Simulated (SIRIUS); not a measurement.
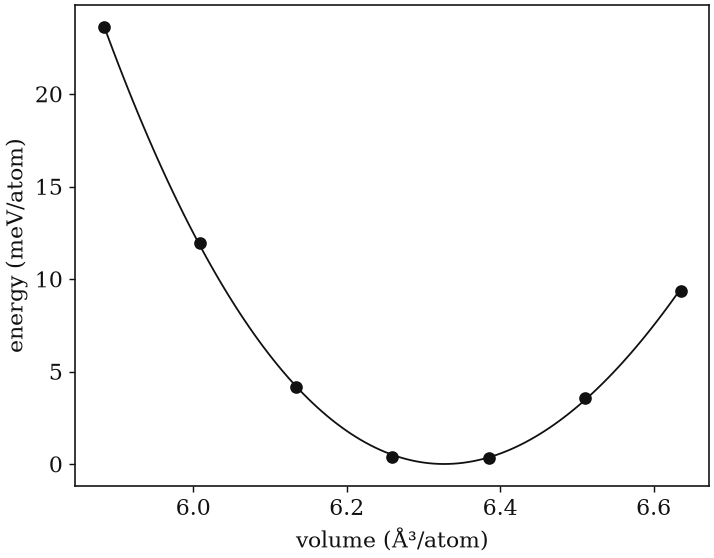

Plotted: energy against volume for CoH, space group Fm-3m (No. 225).

Cell as given: a = 2.606 Å, b = 2.606 Å, c = 2.606 Å, α = 60.00°, β = 60.00°, γ = 60.00°; 2 atoms.

Method: all-electron LAPW DFT, collinear spins; energies at scaled volumes of the given cell, shape and fractions fixed, counted from the fit's minimum, third-order Birch-Murnaghan fit (SIRIUS 7.12.0). Level: PBE, collinear spin.

```json
{"setting": "k mesh", "value": "12×12×12"}
{"setting": "occupations", "value": "Fermi–Dirac"}
{"setting": "smearing width", "value": "0.05 eV"}
{"setting": "potentials", "value": "all electron FP LAPW"}
{"setting": "program settings", "value": "basis apw+lo standard, gk cutoff 3.88 1/bohr, pw cutoff 20 1/bohr"}
```

Give the values behind the plot as a table.

| volume (Å³/atom) | energy (meV/atom) |
| --- | --- |
| 5.8841 | 23.60 |
| 6.0092 | 11.94 |
| 6.1344 | 4.15 |
| 6.2596 | 0.37 |
| 6.3848 | 0.34 |
| 6.5100 | 3.59 |
| 6.6352 | 9.38 |

The PBE equation of state behind this (2 atoms in its input) took 7.3 min on one thread of Arm Neoverse V1. The host was shared with other jobs, which can slow a run.
